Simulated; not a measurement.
## Phonon calculation, with input and output: Ga2AsP (part 1 of 2)

The run: phonon calculation of Ga2AsP (R3m, 4 atoms in the cell). Method and program: DFT PBEsol, scalar-relativistic, plane waves, PAW, PAW set soft_1, no spin polarisation.

The structure derives from a Materials Project entry. Figures and captions count atoms from 1; the log counts them from 0 in places.

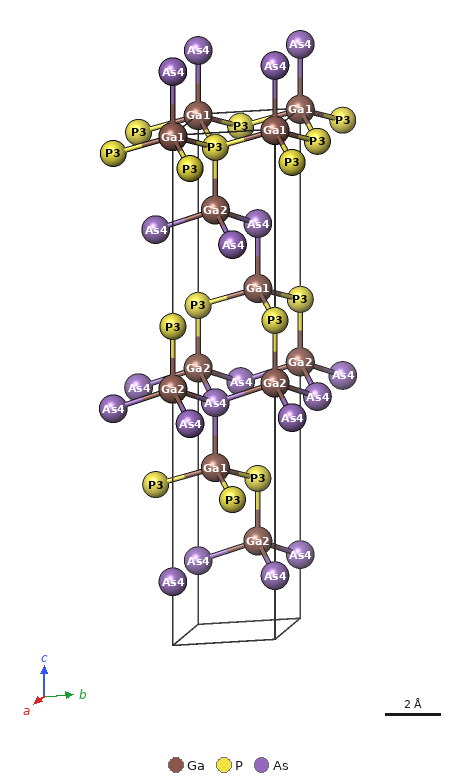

Figure 1. The input geometry (ball-and-stick view of the cell 3 times as large as that of the calculation, set on its symmetry axes, seen slightly off an axis; bonded neighbours outside the cell are drawn too; atoms are numbered from 1 in the order of the input). Near neighbours in the crystal (not all of them lie inside the picture): Ga has 1 As at 2.45 Å and 3 P at 2.39 Å; Ga has 3 As at 2.42 Å and 1 P at 2.36 Å; P has 4 Ga at 2.36 to 2.39 Å; As has 4 Ga at 2.42 to 2.45 Å.

Key numbers:

| quantity | value |
| --- | --- |
| outcome | converged |
| space group (tolerance 0.01 Å) | R3m (160) |
| electrons treated | 46 |
| free energy | −13040.8920 eV |
| Fermi energy | 8.015 eV |
| gap on the k-point mesh | 0.96 eV |
| largest force (length of the vector) | 0.001 eV/Å |
| hardware | 1 thread of Arm Neoverse V2, 24 GiB of memory available, shared host |
| wall time | 4.9 min |
| peak memory | 0.72 GiB |

Warnings of the run: the PAW datasets were made with another functional.

The input:
```yaml
crystal:
  lattice:
    - [1.9612430723, 1.1323242157, 6.4085458181]
    - [-1.9612430723, 1.1323242157, 6.4085458181]
    - [0.0, -2.2646484315, 6.4085458181]
  atoms:
    - { symbol: Ga, position: [0.9975019519, 0.9975019519, 0.9975019519] }
    - { symbol: Ga, position: [0.5025722254, 0.5025722254, 0.5025722254] }
    - { symbol: P, position: [0.6251142473, 0.6251142473, 0.6251142473] }
    - { symbol: As, position: [0.1248115654, 0.1248115654, 0.1248115654] }
basis:
  ecutwfc: 420
kpoints:
  mp_grid: { grid: [9, 9, 9] }
hamiltonian:
  xc: pbesol
  pseudopotentials: { kind: paw, paw: { folder: soft_1 } }
scf:
  occupations: { method: gaussian, width: 0.05 }
output:
  eigenvalues: true
phonons:
  method: fd
  supercell: [1, 1, 1]
  amplitude: 0.02
  eigenvectors: true
  dielectric: false
```

Launch command:
```bash
dft run input.yaml --threads 1 --pin off --max-ram 2048MiB --backend cpu --events-out ev --progress --plain --runs-dir out
```

Output:
```
Warning: [file] the record states the generating functional pbe (its physics header spells it `PBE`), which answers neither for hamiltonian.xc's functional nor for the pbesol family's — results may be inconsistent (PPs are generated against a specific XC)
Warning: [file] the record states the generating functional pbe (its physics header spells it `PBE`), which answers neither for hamiltonian.xc's functional nor for the pbesol family's — results may be inconsistent (PPs are generated against a specific XC)
Warning: [file] the record states the generating functional pbe (its physics header spells it `PBE`), which answers neither for hamiltonian.xc's functional nor for the pbesol family's — results may be inconsistent (PPs are generated against a specific XC)
Engine: dft, aarch64-unknown-linux-gnu
Pseudopotentials: kind: paw
Pseudopotential: Ga, paw, valence charge 13, recommended cutoff 420 eV (normal), [file]
Pseudopotential: P, paw, valence charge 5, recommended cutoff 420 eV (normal), [file]
Pseudopotential: As, paw, valence charge 15, recommended cutoff 420 eV (normal), [file]
Functional definition: PBEsol
  exchange = pbesol_x
  correlation = pbesol_c
Crystal: 4 atoms, lattice volume = 85.391 Å³
Basis set: ecut = 420 eV, 1701 PW (Γ), exchange–correlation on 96×96×96 points (8 copies of the dense FFT grid, shifted against one another)
Bands: 28, of which v1, the nominal top of the filled ones, is band 23 counted from 1 (22 counted from 0)
Symmetry: 6 space group operations
k-points: 85 of 729 (time reversal used)
Non-local potential: Ga, projectors of the file, l = 0: 2, l = 1: 2, l = 2: 3, l = 3: 1
Non-local potential: P, projectors of the file, l = 0: 2, l = 1: 2, l = 2: 1
Non-local potential: As, projectors of the file, l = 0: 2, l = 1: 2, l = 2: 3, l = 3: 1
PAW form: soft (Blöchl's): semilocal exchange-correlation on the pseudo side does not see the compensation charge
PAW frozen core: Ga, regenerated for the run's functional, and the local potential with it (the file was generated under x = pbe(κ = 0.804, μ = 0.2195149727645171), c = pbe(β = 0.06672455060314922))
PAW frozen core: P, regenerated for the run's functional, and the local potential with it (the file was generated under x = pbe(κ = 0.804, μ = 0.2195149727645171), c = pbe(β = 0.06672455060314922))
PAW frozen core: As, regenerated for the run's functional, and the local potential with it (the file was generated under x = pbe(κ = 0.804, μ = 0.2195149727645171), c = pbe(β = 0.06672455060314922))
PAW one-centre angular grid: Ga, 590 points (default); XC on 64 Gauss nodes
PAW one-centre angular grid: P, 110 points (default); XC on 64 Gauss nodes
PAW one-centre angular grid: As, 590 points (default); XC on 64 Gauss nodes
Initial density: superposition of atomic densities (chi_scale 0.1, normalization cell, long waves kept (reshape's long-wave potential 0.04 eV rms))
Initial wavefunctions: pseudopotential atomic-orbital guess
Functional: x = pbesol(κ = 0.804, μ = 0.12345679012345678), c = pbesol(β = 0.046)
SCF iter   1: F=—  HF=-13041.178878 eV  |F-HF|=—  |Δ(HF+E_count)|=         —  Δρ=4.47e-2  dr2=1.17e0  ethr=3.10e-3  ⟨swp⟩=7.0  Hψ=11296  notcnv=0
preconditioner: auto → Resta (q_TF=auto, 2.461 Å⁻¹)  ε∞=3.8  [insulator: Δε(μ)=0.857 eV  Ē_g=14.297 eV  σ=0.050 eV  W_gap=1.00  n_scr=22 (ndim 8)  ℏωp=24.1 eV  f_vac=0.000  D(μ)=0.00/eV (n_scr^D=0)  ε∞_Penn≈3.8]
SCF iter   2: F=—  HF=-13040.972383 eV  |F-HF|=—  |Δ(HF+E_count)|=   2.06e-1  Δρ=2.47e-2  dr2=3.53e-1  ethr=2.54e-3  ⟨swp⟩=2.1  Hψ=3406  notcnv=0  defer=85
SCF iter   3: F=—  HF=-13040.892772 eV  |F-HF|=—  |Δ(HF+E_count)|=   7.96e-2  Δρ=3.00e-3  dr2=1.22e-2  ethr=7.67e-4  ⟨swp⟩=2.7  Hψ=3194  notcnv=0  defer=85
SCF iter   4: F=—  HF=-13040.891912 eV  |F-HF|=—  |Δ(HF+E_count)|=   8.59e-4  Δρ=1.49e-3  dr2=2.39e-3  ethr=2.65e-5  ⟨swp⟩=2.0  Hψ=4591  notcnv=0  defer=85
SCF iter   5: F=—  HF=-13040.891606 eV  |F-HF|=—  |Δ(HF+E_count)|=   3.06e-4  Δρ=8.67e-4  dr2=5.32e-4  ethr=5.19e-6  ⟨swp⟩=2.0  Hψ=4279  notcnv=0  defer=85
SCF iter   6: F=—  HF=-13040.891954 eV  |F-HF|=—  |Δ(HF+E_count)|=   3.48e-4  Δρ=2.44e-4  dr2=5.28e-5  ethr=1.16e-6  ⟨swp⟩=2.0  Hψ=4222  notcnv=0  defer=85
SCF iter   7: F=—  HF=-13040.891946 eV  |F-HF|=—  |Δ(HF+E_count)|=   8.20e-6  Δρ=6.95e-5  dr2=2.90e-6  ethr=1.15e-7  ⟨swp⟩=2.0  Hψ=4250  notcnv=0  defer=85
SCF iter   8: F=—  HF=-13040.891954 eV  |F-HF|=—  |Δ(HF+E_count)|=   7.75e-6  Δρ=2.06e-5  dr2=2.50e-7  ethr=6.31e-9  ⟨swp⟩=2.0  Hψ=3910  notcnv=0  defer=85
SCF iter   9: F=—  HF=-13040.891954 eV  |F-HF|=—  |Δ(HF+E_count)|=   4.84e-7  Δρ=3.18e-6  dr2=9.82e-9  ethr=5.44e-10  ⟨swp⟩=2.9  Hψ=4648  notcnv=0  defer=85
SCF iter  10: F=—  HF=-13040.891954 eV  |F-HF|=—  |Δ(HF+E_count)|=   8.01e-9  Δρ=9.25e-7  dr2=8.20e-10  ethr=2.17e-12  ⟨swp⟩=12.4  Hψ=13433  notcnv=0
SCF iter  11: F=-13040.891954 eV  HF=-13040.891954 eV  |F-HF|=8.91e-10  |Δ(HF+E_count)|=  9.88e-10  Δρ=8.99e-7  dr2=5.08e-10  ethr=1.78e-12  ⟨swp⟩=5.0  Hψ=9369  notcnv=0
SCF 1 converged in 11 iterations: F = -13040.891954 eV  dr2 = 5.08e-10
  greatest PAW one-centre occupation: 0.999 electrons in one spin orbital (limit 2), on the As atom at site 3 (counted from 0), in its partial waves of l = 2
Symmetry: 2 space group operations
k-points: 205 of 729 (time reversal used)
Initial density: handed on by an earlier stage of this run
Initial wavefunctions: those handed on with the density
iter 1 solved again at ethr=1.05e-6 eV; its pass at ethr=3.10e-3 eV (dr2=4.82e-4 eV) is discarded
SCF iter   1: F=—  HF=-13040.889891 eV  |F-HF|=—  |Δ(HF+E_count)|=         —  Δρ=9.29e-4  dr2=4.85e-4  ethr=1.05e-6  ⟨swp⟩=2.7  Hψ=32266  notcnv=0  defer=205
preconditioner: auto → Resta (q_TF=auto, 2.461 Å⁻¹)  ε∞=3.9  [insulator: Δε(μ)=0.938 eV  Ē_g=14.223 eV  σ=0.050 eV  W_gap=1.00  n_scr=22 (ndim 8)  ℏωp=24.1 eV  f_vac=0.029  D(μ)=0.00/eV (n_scr^D=0)  ε∞_Penn≈3.9]
SCF iter   2: F=—  HF=-13040.889784 eV  |F-HF|=—  |Δ(HF+E_count)|=   1.07e-4  Δρ=4.86e-4  dr2=1.39e-4  ethr=1.05e-6  ⟨swp⟩=1.1  Hψ=5560  notcnv=0  defer=205
SCF iter   3: F=—  HF=-13040.889759 eV  |F-HF|=—  |Δ(HF+E_count)|=   2.52e-5  Δρ=8.88e-5  dr2=3.83e-6  ethr=3.02e-7  ⟨swp⟩=2.0  Hψ=10250  notcnv=0  defer=205
SCF iter   4: F=—  HF=-13040.889761 eV  |F-HF|=—  |Δ(HF+E_count)|=   2.34e-6  Δρ=2.52e-5  dr2=4.71e-7  ethr=8.32e-9  ⟨swp⟩=2.0  Hψ=10250  notcnv=0  defer=205
SCF iter   5: F=—  HF=-13040.889760 eV  |F-HF|=—  |Δ(HF+E_count)|=   6.70e-7  Δρ=7.72e-6  dr2=5.18e-8  ethr=1.02e-9  ⟨swp⟩=2.0  Hψ=10250  notcnv=0  defer=205
SCF iter   6: F=—  HF=-13040.889760 eV  |F-HF|=—  |Δ(HF+E_count)|=   3.67e-8  Δρ=3.87e-6  dr2=1.24e-8  ethr=1.13e-10  ⟨swp⟩=2.0  Hψ=9243  notcnv=0  defer=205
SCF iter   7: F=—  HF=-13040.889760 eV  |F-HF|=—  |Δ(HF+E_count)|=  4.18e-10  Δρ=1.43e-6  dr2=1.66e-9  ethr=2.69e-11  ⟨swp⟩=2.0  Hψ=10250  notcnv=0  defer=205
SCF iter   8: F=—  HF=-13040.889760 eV  |F-HF|=—  |Δ(HF+E_count)|=  5.35e-10  Δρ=3.68e-7  dr2=1.26e-10  ethr=3.61e-12  ⟨swp⟩=2.0  Hψ=10250  notcnv=0  defer=205
SCF iter   9: F=-13040.889760 eV  HF=-13040.889760 eV  |F-HF|=3.64e-12  |Δ(HF+E_count)|=  1.38e-10  Δρ=6.71e-8  dr2=5.64e-12  ethr=1.00e-12  ⟨swp⟩=5.0  Hψ=21828  notcnv=0
SCF 2 converged in 9 iterations: F = -13040.889760 eV  dr2 = 5.64e-12
iter 1 solved again at ethr=3.23e-9 eV; its pass at ethr=3.10e-3 eV (dr2=1.49e-6 eV) is discarded
SCF iter   1: F=—  HF=-13040.889865 eV  |F-HF|=—  |Δ(HF+E_count)|=         —  Δρ=6.27e-5  dr2=1.44e-6  ethr=3.23e-9  ⟨swp⟩=3.0  Hψ=33710  notcnv=0  defer=200
preconditioner: auto → Resta (q_TF=auto, 2.461 Å⁻¹)  ε∞=3.9  [insulator: Δε(μ)=0.906 eV  Ē_g=14.220 eV  σ=0.050 eV  W_gap=1.00  n_scr=22 (ndim 8)  ℏωp=24.1 eV  f_vac=0.029  D(μ)=0.00/eV (n_scr^D=0)  ε∞_Penn≈3.9]
SCF iter   2: F=—  HF=-13040.889860 eV  |F-HF|=—  |Δ(HF+E_count)|=   5.73e-6  Δρ=3.31e-5  dr2=3.50e-7  ethr=3.12e-9  ⟨swp⟩=2.2  Hψ=7040  notcnv=0  defer=200
SCF iter   3: F=—  HF=-13040.889860 eV  |F-HF|=—  |Δ(HF+E_count)|=   1.30e-8  Δρ=6.45e-6  dr2=2.56e-8  ethr=7.60e-10  ⟨swp⟩=2.0  Hψ=9715  notcnv=0  defer=200
SCF iter   4: F=—  HF=-13040.889860 eV  |F-HF|=—  |Δ(HF+E_count)|=   1.64e-8  Δρ=1.89e-6  dr2=3.08e-9  ethr=5.56e-11  ⟨swp⟩=2.0  Hψ=10250  notcnv=0  defer=200
SCF iter   5: F=—  HF=-13040.889860 eV  |F-HF|=—  |Δ(HF+E_count)|=  5.82e-10  Δρ=7.38e-7  dr2=5.14e-10  ethr=6.70e-12  ⟨swp⟩=2.0  Hψ=10250  notcnv=0  defer=200
SCF iter   6: F=-13040.889860 eV  HF=-13040.889860 eV  |F-HF|=4.00e-11  |Δ(HF+E_count)|=  2.62e-10  Δρ=2.82e-7  dr2=8.84e-11  ethr=1.00e-12  ⟨swp⟩=5.0  Hψ=25409  notcnv=0
SCF 3 converged in 6 iterations: F = -13040.889860 eV  dr2 = 8.84e-11
iter 1 solved again at ethr=1.75e-6 eV; its pass at ethr=3.10e-3 eV (dr2=8.07e-4 eV) is discarded
SCF iter   1: F=—  HF=-13040.890078 eV  |F-HF|=—  |Δ(HF+E_count)|=         —  Δρ=1.73e-3  dr2=8.20e-4  ethr=1.75e-6  ⟨swp⟩=2.0  Hψ=30541  notcnv=0  defer=202
preconditioner: auto → Resta (q_TF=auto, 2.461 Å⁻¹)  ε∞=3.9  [insulator: Δε(μ)=0.896 eV  Ē_g=14.221 eV  σ=0.050 eV  W_gap=1.00  n_scr=22 (ndim 8)  ℏωp=24.1 eV  f_vac=0.029  D(μ)=0.00/eV (n_scr^D=0)  ε∞_Penn≈3.9]
SCF iter   2: F=—  HF=-13040.889908 eV  |F-HF|=—  |Δ(HF+E_count)|=   1.71e-4  Δρ=8.34e-4  dr2=1.75e-4  ethr=1.75e-6  ⟨swp⟩=2.3  Hψ=7413  notcnv=0  defer=202
SCF iter   3: F=—  HF=-13040.889897 eV  |F-HF|=—  |Δ(HF+E_count)|=   1.05e-5  Δρ=9.07e-5  dr2=7.15e-6  ethr=3.81e-7  ⟨swp⟩=2.0  Hψ=8294  notcnv=0  defer=202
SCF iter   4: F=—  HF=-13040.889892 eV  |F-HF|=—  |Δ(HF+E_count)|=   5.12e-6  Δρ=4.91e-5  dr2=2.05e-6  ethr=1.55e-8  ⟨swp⟩=2.0  Hψ=9225  notcnv=0  defer=202
SCF iter   5: F=—  HF=-13040.889897 eV  |F-HF|=—  |Δ(HF+E_count)|=   5.23e-6  Δρ=1.32e-5  dr2=3.63e-7  ethr=4.46e-9  ⟨swp⟩=2.0  Hψ=8836  notcnv=0  defer=202
SCF iter   6: F=—  HF=-13040.889897 eV  |F-HF|=—  |Δ(HF+E_count)|=   4.06e-8  Δρ=4.95e-6  dr2=3.25e-8  ethr=7.88e-10  ⟨swp⟩=2.3  Hψ=7199  notcnv=0  defer=202
SCF iter   7: F=—  HF=-13040.889897 eV  |F-HF|=—  |Δ(HF+E_count)|=   3.97e-9  Δρ=1.31e-6  dr2=3.13e-9  ethr=7.07e-11  ⟨swp⟩=2.0  Hψ=10250  notcnv=0  defer=202
SCF iter   8: F=—  HF=-13040.889897 eV  |F-HF|=—  |Δ(HF+E_count)|=   1.71e-9  Δρ=4.44e-7  dr2=2.01e-10  ethr=6.81e-12  ⟨swp⟩=2.0  Hψ=10250  notcnv=0  defer=202
SCF iter   9: F=-13040.889897 eV  HF=-13040.889897 eV  |F-HF|=1.27e-11  |Δ(HF+E_count)|=  1.26e-10  Δρ=1.95e-7  dr2=2.84e-11  ethr=1.00e-12  ⟨swp⟩=5.0  Hψ=22967  notcnv=0
SCF 4 converged in 9 iterations: F = -13040.889897 eV  dr2 = 2.84e-11
iter 1 solved again at ethr=1.72e-8 eV; its pass at ethr=3.10e-3 eV (dr2=7.91e-6 eV) is discarded
```
